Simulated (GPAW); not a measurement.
Ga2O3 (R-3c), treated twice.

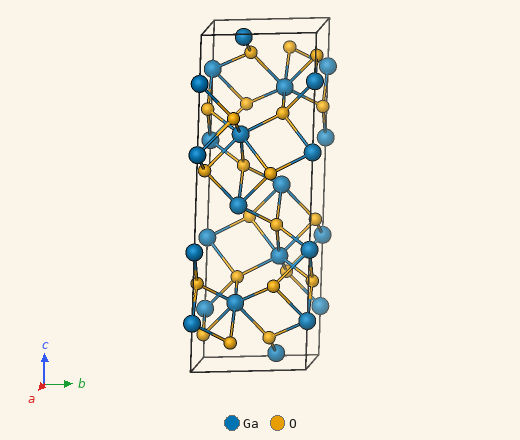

The structure (gallium blue, oxygen orange). Some periodic images of atoms are drawn too.

It takes space group R-3c (No. 167, trigonal). Conventional cell: a = 4.997 Å, b = 4.997 Å, c = 13.451 Å, α = 90.00°, β = 90.00°, γ = 120.00°. Nearest to Ga lie 6 O at 1.93 to 2.08 Å. Nearest to O lie 4 Ga at 1.93 to 2.08 Å. Farther neighbours and most contacts between anions are not listed.

```xyz
10
Lattice="2.4987 1.4426 4.4835 -2.4987 1.4426 4.4835 0.0000 -2.8852 4.4835" Properties=species:S:1:pos:R:3 pbc="T T T"
Ga    0.0000    0.0000   11.5082
Ga    0.0000    0.0000    8.6678
Ga    0.0000    0.0000    1.9425
Ga    0.0000    0.0000    4.7829
O     0.7575    1.5732    5.6044
O     0.9837   -1.4426    5.6044
O    -1.7412   -0.1306    5.6044
O    -0.7575   -1.5732    7.8462
O     1.7412    0.1306    7.8462
O    -0.9837    1.4426    7.8462
```

The cell and positions are those that the Materials Project relaxed with its own functionals (PBE, PBE+U or r2SCAN), kept fixed. This is not the form that Ga2O3 usually takes at ambient conditions.

The first (GPAW, G0W0 on PBE, PAW, 4×4×4 mesh, 157 bands, screening to 80 eV, Godby-Needs plasmon pole) moved the gap on the mesh from 2.85 eV to 4.70 eV.

What gap does the second give (GPAW, G0W0 on PBE, PAW, 4×4×4 mesh, 157 bands, screening to 80 eV, multipole)?

4.70 eV, that is −0.002 eV from the first. These two treatments agree here; that need not hold for other pole counts or grids.

These stock PAW sets were not made for GW; the filled d or f shell of Ga lies in the frozen core, which bears on start and correction.

In the G0W0 run levels were corrected at 2 k points alone, so a gap called «on the mesh» is the least over those, and an edge elsewhere would be missed.

Wall times in the study that this comes from, which may hold more runs than are used here (GPAW, PBE, Ga2O3, 10 atoms, k-mesh 4×4×4, cutoff 600 eV), all on 4 MPI ranks of AMD EPYC 7571, shared host:

| run | bands | screening cutoff | frequencies | wall time |
| --- | --- | --- | --- | --- |
| states at fixed density | 167 | – | – | 3.2 min |
| G0W0 | 157 | 80 eV | plasmon pole | 12 min |
| G0W0 | 157 | 80 eV | – | 14 min |

Each time is that of one step. Some steps read the files of earlier runs, which need not all be listed here.

[Paths, hosts, dates, memory and timing lines, banners, echoed tables and standing remarks are left out of the program output.]

[Logs are printed without paths, hosts, clocks, repeated set-up lines and the standing remarks that a program may print on its own settings, such as how far it seeks lower states.]

[Runs of the session that timed out or met a known fault of the program may be left out.]

[Hosts, paths, dates, database ids (printed as entryN), source tags and the programs' standing remarks are cut or masked in the printed files.]
